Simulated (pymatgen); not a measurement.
# Li₃Hg seen with X-rays and with neutrons

Li₃Hg in the hexagonal space group P6₃/mmc, with a = 5.860 Å and c = 4.696 Å (computed by DFT). The two patterns below are simulations from the same structure, for Cu Kα radiation (1.5418 Å) and neutrons of 2.52 Å (without magnetic scattering). The axis Q = 4π sin θ/λ doesn’t depend on the wavelength, so lines of the same planes stand at the same place.

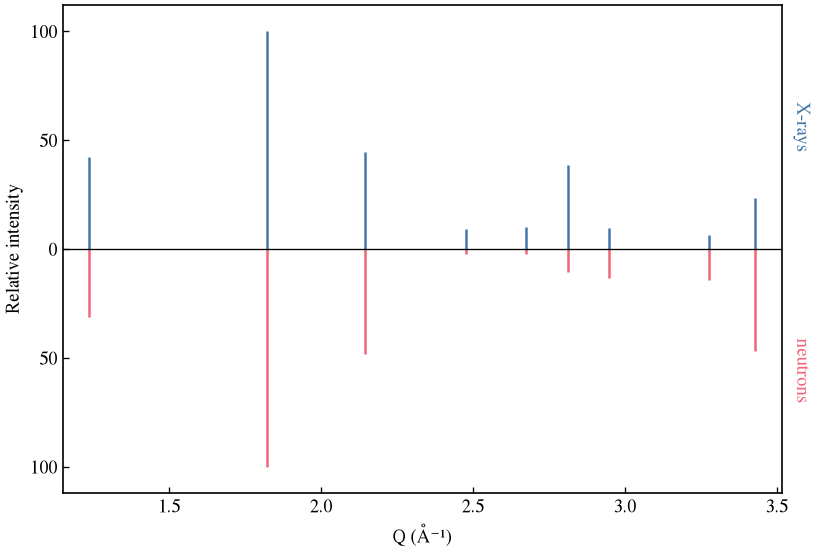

(101), at d = 3.447 Å, is the strongest line with both in the range shown. (201) goes from 39 % with X-rays to 11 % with neutrons. X-rays scatter from electrons, so Hg with 80 of them outweighs Li with 3, and the atoms' scattering falls off towards high Q. Neutrons scatter from nuclei, without such a fall-off, and with scattering lengths that have nothing to do with the number of electrons: 12.7 fm for Hg and −1.9 fm for Li. The negative sign of Li means a phase opposite to that of the other nuclei. Both patterns are scaled to their strongest line in the range shown; lines under about 2 % are missing. Whether Li₃Hg takes this structure at room conditions isn't tested here.

What the underlying runs cost (pymatgen, Li3Hg), all on 1 thread of Arm Neoverse V1, shared host:

| run | wall time |
| --- | --- |
| X-ray powder pattern | 1.6 s |
| neutron powder pattern | 1.6 s |
